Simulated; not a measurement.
## HfN: single-point calculation

System: HfN (P1, 8 atoms in the cell).
Method: DFT PBE, scalar-relativistic, plane waves, PAW, no spin polarisation.

The structure derives from an entry of the Crystallography Open Database. It belongs to a series of runs on one base structure; here: all atoms moved at random (sigma 0.3 A a component), cell strained at random (sigma 0.05). Figures and captions count atoms from 1; the log counts them from 0 in places.

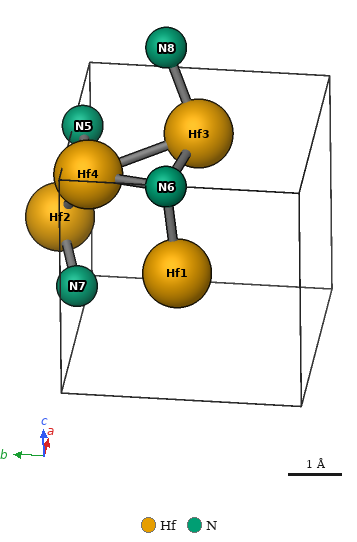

**Figure 1.** The structure (ball-and-stick view of the cell of the calculation, seen at an oblique angle; atoms are numbered from 1 in the order of the input).

## Input
```yaml
crystal:
  lattice:
    - [4.6018729949, 0.0398032907, 0.1645795414]
    - [-0.0398032907, -4.6427610148, -0.0040896418]
    - [-0.1645795414, -0.0040896418, -4.9178269327]
  atoms:
    - { symbol: Hf, position: [-0.0941048949, 0.4993416641, 0.6451037196] }
    - { symbol: Hf, position: [0.4342481185, 0.0550616131, 0.5844985162] }
    - { symbol: Hf, position: [0.3852492682, 0.4671370134, 0.0385794525] }
    - { symbol: Hf, position: [0.1725098778, -0.0991879877, -0.0634319478] }
    - { symbol: "N", position: [0.4877138874, -0.0360301671, -0.0124569591] }
    - { symbol: "N", position: [0.0147774614, 0.5566743315, -0.0119441573] }
    - { symbol: "N", position: [0.0834999195, -0.0591260468, 0.4596178814] }
    - { symbol: "N", position: [0.5161063621, 0.6161295795, 0.3600334944] }
basis:
  ecutwfc: 420
kpoints:
  mp_grid: { grid: [10, 10, 10] }
hamiltonian:
  xc: pbe
scf:
  occupations: { method: cold, width: 0.2 }
output:
  forces: true
  stress: true
  eigenvalues: true
```

Launched with:
```bash
dft run input.yaml --threads 1 --pin off --max-ram 2560MiB --backend cpu --events-out ev --progress --plain --runs-dir out
```

## Output
```
Engine: dft, x86_64-unknown-linux-gnu
Pseudopotentials: kind: paw
Pseudopotential: Hf, paw, valence charge 26, recommended cutoff 420 eV (normal), Hf.paw
Pseudopotential: N, paw, valence charge 5, recommended cutoff 420 eV (normal), N.paw
Functional definition: PBE
  parameter kappa = 0.804
  parameter beta = 0.06672455060314922
  exchange = pbe_x(kappa = kappa, mu = beta*pi^2/3)
  correlation = pbe_c(beta = beta)
Crystal: 8 atoms, lattice volume = 104.938 Å³
Basis set: ecut = 420 eV, 2059 PW (Γ), exchange–correlation on 64×64×72 points (8 copies of the dense FFT grid, shifted against one another)
Bands: 75, of which v1, the nominal top of the filled ones, is band 62 counted from 1 (61 counted from 0)
Symmetry: 1 space group operations
Space group: P1 (ITA 1), of the structure as read, at distance tolerance 4.7e-5 Å
k-points: 504 of 1000 (time reversal used)
Non-local potential: Hf, projectors of the file, l = 0: 3, l = 1: 2, l = 2: 2, l = 3: 3
Non-local potential: N, projectors of the file, l = 0: 2, l = 1: 2, l = 2: 1
PAW form: soft (Blöchl's): semilocal exchange-correlation on the pseudo side does not see the compensation charge
PAW one-centre angular grid: Hf, 590 points (default); XC on 64 Gauss nodes
PAW one-centre angular grid: N, 110 points (default); XC on 64 Gauss nodes
Initial density: superposition of atomic densities (neutral atoms: chi_scale 0, normalization atom), corrected by the library's trained network
Initial wavefunctions: pseudopotential atomic-orbital guess
Functional: x = pbe(κ = 0.804, μ = 0.2195149727645171), c = pbe(β = 0.06672455060314922)
SCF iter   1: F=—  HF=-64407.134542 eV  |F-HF|=—  |Δ(HF+E_count)|=         —  Δρ=2.30e-2  dr2=9.61e-1  ethr=1.77e-3  ⟨swp⟩=4.9  Hψ=146257  notcnv=0
preconditioner: auto → LDOS  [metal: Δε(μ)=0.001 eV  Ē_g=17.219 eV  σ=0.200 eV  W_gap=0.00  n_scr=32 (ndim 8)  ℏωp=39.0 eV  f_vac=0.050  D(μ)=3.58/eV (n_scr^D=26)  β→1.0]
SCF iter   2: F=—  HF=-64407.021565 eV  |F-HF|=—  |Δ(HF+E_count)|=   1.13e-1  S|Δr|=    0.00e0  Δρ=1.38e-2  dr2=2.21e-1  ethr=7.75e-4  ⟨swp⟩=2.1  Hψ=77560  notcnv=0  defer=2112
SCF iter   3: F=—  HF=-64406.972603 eV  |F-HF|=—  |Δ(HF+E_count)|=   4.90e-2  S|Δr|=    0.00e0  Δρ=4.44e-3  dr2=3.00e-2  ethr=1.78e-4  ⟨swp⟩=2.0  Hψ=69373  notcnv=0  defer=2112
SCF iter   4: F=—  HF=-64406.963822 eV  |F-HF|=—  |Δ(HF+E_count)|=   8.78e-3  S|Δr|=    0.00e0  Δρ=1.21e-3  dr2=1.53e-3  ethr=2.42e-5  ⟨swp⟩=2.1  Hψ=65920  notcnv=0  defer=2112
SCF iter   5: F=—  HF=-64406.963718 eV  |F-HF|=—  |Δ(HF+E_count)|=   1.04e-4  S|Δr|=    0.00e0  Δρ=5.47e-4  dr2=3.79e-4  ethr=1.23e-6  ⟨swp⟩=2.7  Hψ=67216  notcnv=0  defer=2112
SCF iter   6: F=—  HF=-64406.963659 eV  |F-HF|=—  |Δ(HF+E_count)|=   5.94e-5  S|Δr|=    0.00e0  Δρ=1.77e-4  dr2=2.17e-5  ethr=3.06e-7  ⟨swp⟩=2.0  Hψ=66238  notcnv=0  defer=2112
SCF iter   7: F=—  HF=-64406.963671 eV  |F-HF|=—  |Δ(HF+E_count)|=   1.21e-5  S|Δr|=    0.00e0  Δρ=5.64e-5  dr2=3.22e-6  ethr=1.75e-8  ⟨swp⟩=2.4  Hψ=69061  notcnv=0  defer=2112
SCF iter   8: F=—  HF=-64406.963672 eV  |F-HF|=—  |Δ(HF+E_count)|=   7.74e-7  S|Δr|=    0.00e0  Δρ=2.04e-5  dr2=3.40e-7  ethr=2.60e-9  ⟨swp⟩=2.0  Hψ=66123  notcnv=0  defer=2112
SCF iter   9: F=-64406.963672 eV  HF=-64406.963672 eV  |F-HF|=5.70e-9  |Δ(HF+E_count)|=   8.59e-8  S|Δr|=    0.00e0  Δρ=7.32e-6  dr2=3.84e-8  ethr=8.06e-11  ⟨swp⟩=13.2  Hψ=227408  notcnv=0
SCF 1 converged in 9 iterations: F = -64406.963672 eV  dr2 = 3.84e-8
  greatest PAW one-centre occupation: 0.998 electrons in one spin orbital (limit 2), on the Hf atom at site 0 (counted from 0), in its partial waves of l = 3
SCF converged after 9 iterations
Stability not checked: this state was not tested for a lower state beside it, because cold or Methfessel-Paxton smearing, or corrected tetrahedra, fill the levels in a way that the test cannot read (fill_not_monotonic; see scf.lower_state_search)
Free energy (F): -64406.963672 eV
Harris-Foulkes:  -64406.963672 eV  (|F-HF|=5.70e-9)
Internal energy: -64406.954776 eV  (E = F + TS)
E sigma→0 (E₀):  -64406.960706 eV
Entropy (-TS):   -0.008896 eV (-1.112 meV/atom)
Fermi energy:    19.515898 eV
Step filling:    the computed levels leave a gap of 0.0006 eV = 0.0 smearing widths at the electron count; against every level under it full and every level over it empty, smearing changes F+E_penalty+E_count by -4.781 meV and its σ→0 estimate by -1.816 meV
--- Per-component energies (eV) ---
  E_band       = 308.438694
  E_kinetic    = 2318.161550
  E_local      = -24573.387694  (includes V_loc(G=0)·N_el)
  E_nonlocal   = -4768.604078
  E_hartree    = 11591.625780
  E_xc         = -1466.475072
  E_vxc        = -1404.344811  (∫ρ·V_xc dr)
  E_paw        = -28249.582542  (= ΣΔE_a)
  E_vpaw       = 5553.368233  (= ΣTr[D̂ρ^β])
  E_aug_tail   = 0.000386  (compensation charges beyond the density's cutoff)
  E_ewald      = -19258.693107
  E_smearing   = -0.008896  (= −TS)
  E_closure    = -0.000000  (closes the sum)
  Σ components = -64406.963672   (vs F -64406.963672, Δ=0.00e0)
--- Forces (eV/Å), atoms counted from 1 ---
  atom   1  Hf    -2.20250365     2.12422110    11.89148386
  atom   2  Hf    10.18013556    -2.64508792     9.13010077
  atom   3  Hf    11.72928339     9.88574080     0.35235751
  atom   4  Hf   -33.54231501   -11.37440921    -0.42883403
  atom   5  N     29.88486538    -5.92262796    -6.01436101
  atom   6  N    -10.68483895     7.42063084    -8.38214109
  atom   7  N     -7.32482172     1.09151985     0.80129601
  atom   8  N      1.96004422    -0.58002930    -7.35009495
  max |Σ_I F_I| component: 1.93e-4 eV/Å
--- Stress (GPa, compression-positive) ---
      131.521350     -23.298696     -19.927766
      -23.298694      71.825874       2.012044
      -19.927767       2.012045      71.659914
  P = ⅓ Tr σ = 91.6690 GPa (916.690 kbar)
--- Band table (eV; the first three rows and the last of 504) ---
  k-point 0: bands = ["-42.7144", "-42.5465", "-42.1072", "-41.6330", "-14.0279", "-13.0619", "-12.6477", "-11.9171", "-11.7071", "-11.4614", "-11.3188", "-11.1092", "-11.0276", "-10.8630", "-9.7594", "-9.4314", "3.5711", "5.0696", "5.7743", "5.9557", "7.3661", "7.3713", "7.4086", "7.4201", "7.4699", "7.4927", "7.5282", "7.5612", "7.6273", "7.6338", "7.6888", "7.7196", "7.7699", "7.8306", "8.0331", "8.1648", "8.2089", "8.2144", "8.2684", "8.3031", "8.3440", "8.3751", "8.3975", "8.5241", "8.6100", "8.6623", "8.7227", "8.7505", "12.8150", "13.4206", "13.5836", "14.2233", "14.6940", "14.9222", "15.6098", "15.8185", "15.9054", "16.5109", "16.8922", "17.4567", "18.7499", "19.2634", "19.6440", "19.9910", "20.3450", "21.2329", "21.9041", "22.4828", "23.0478", "23.1929", "23.7297", "23.7940", "24.5350", "24.6321", "25.2355"]
  k-point 1: bands = ["-42.7142", "-42.5461", "-42.1078", "-41.6329", "-14.0307", "-13.0590", "-12.6469", "-11.9164", "-11.7050", "-11.4566", "-11.3153", "-11.1134", "-11.0315", "-10.8678", "-9.7598", "-9.4327", "3.6097", "5.0748", "5.7545", "5.9801", "7.3660", "7.3713", "7.4092", "7.4198", "7.4705", "7.4934", "7.5286", "7.5622", "7.6282", "7.6342", "7.6891", "7.7211", "7.7698", "7.8318", "8.0341", "8.1651", "8.2078", "8.2135", "8.2682", "8.3024", "8.3424", "8.3771", "8.4002", "8.5246", "8.6102", "8.6635", "8.7239", "8.7506", "12.8037", "13.3164", "13.6686", "14.1589", "14.5877", "14.9283", "15.5634", "15.6869", "15.9071", "16.5394", "16.9406", "17.5025", "18.7378", "19.2900", "19.6296", "19.9851", "20.4038", "21.2730", "21.9632", "22.3688", "23.0704", "23.1866", "23.5674", "24.0826", "24.5560", "24.7763", "25.2742"]
  k-point 2: bands = ["-42.7139", "-42.5451", "-42.1094", "-41.6328", "-14.0379", "-13.0516", "-12.6448", "-11.9144", "-11.6995", "-11.4449", "-11.3048", "-11.1249", "-11.0418", "-10.8807", "-9.7609", "-9.4362", "3.7150", "5.0863", "5.7128", "6.0325", "7.3660", "7.3712", "7.4106", "7.4193", "7.4719", "7.4955", "7.5294", "7.5654", "7.6301", "7.6352", "7.6900", "7.7252", "7.7695", "7.8355", "8.0367", "8.1657", "8.2048", "8.2109", "8.2675", "8.3006", "8.3397", "8.3808", "8.4081", "8.5255", "8.6106", "8.6671", "8.7272", "8.7507", "12.7733", "13.1309", "13.7209", "14.0330", "14.4499", "14.8624", "15.3766", "15.5208", "15.9546", "16.5148", "17.0103", "17.5964", "18.7279", "19.3185", "19.5556", "20.0531", "20.5042", "21.3743", "22.0874", "22.2020", "22.9803", "23.3448", "23.6053", "24.3356", "24.6118", "25.0642", "25.4050"]
  k-point 503: bands = ["-42.7041", "-42.5409", "-42.0855", "-41.6745", "-14.0409", "-13.1142", "-12.7059", "-11.7474", "-11.6710", "-11.4508", "-11.3095", "-11.0902", "-10.9473", "-10.7937", "-9.9251", "-9.5976", "4.3958", "5.3747", "5.6956", "6.0971", "7.3636", "7.3654", "7.4082", "7.4184", "7.4739", "7.4919", "7.5289", "7.5806", "7.6330", "7.6383", "7.6852", "7.7449", "7.7665", "7.8515", "8.0579", "8.1877", "8.2073", "8.2233", "8.2686", "8.3161", "8.3385", "8.3744", "8.4057", "8.6071", "8.6668", "8.7023", "8.7581", "8.7872", "12.1854", "12.4091", "12.7789", "13.5149", "13.7811", "14.5081", "15.1060", "15.9211", "16.0186", "16.3669", "16.9591", "17.6008", "18.8037", "19.3882", "19.7841", "20.0885", "21.3487", "21.4848", "21.9624", "22.2303", "22.8098", "23.3451", "23.5372", "24.2513", "25.1590", "25.4042", "25.5969"]
```

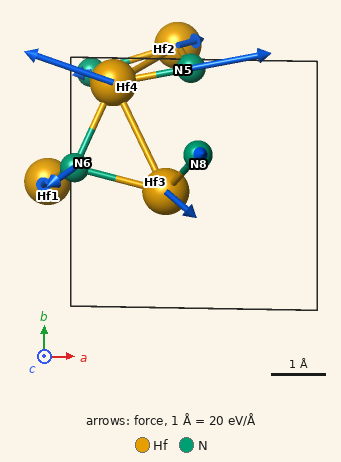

**Figure 2.** Forces on the atoms as blue arrows (ball-and-stick view of the cell of the calculation, along the c axis; atoms are numbered from 1 in the order of the input). The largest act on Hf4 (35.42 eV/Å); N5 (31.05 eV/Å); N6 (15.48 eV/Å); Hf3 (15.34 eV/Å), among others. The geometry is not a stationary point of this energy.

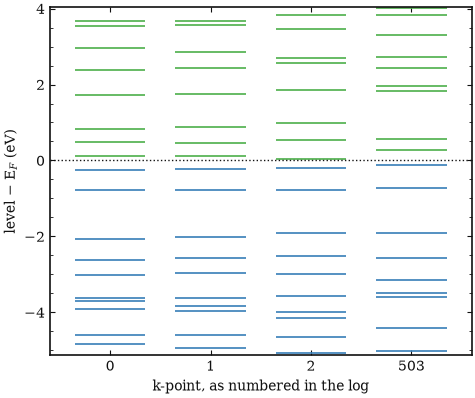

**Figure 3.** Kohn–Sham levels near the Fermi level (dotted) at the few k-points that the log prints; levels within 0.02 eV of each other stand side by side. The system is metallic on the full mesh.

## Results in brief

- outcome: converged
- space group (tolerance 0.01 Å): P1 (1)
- electrons treated: 124
- free energy: −64406.9637 eV
- Fermi energy: 19.516 eV
- gap on the k-point mesh: none (metallic)
- pressure: 91.67 GPa
- largest force (length of the vector): 35.421 eV/Å
- hardware: 1 thread of Intel Xeon (Granite Rapids), 192 GiB of memory available, shared host
- wall time: 3.9 min
- peak memory: 2.5 GiB

## Notes

Spin–orbit coupling is left out, which matters for Hf.
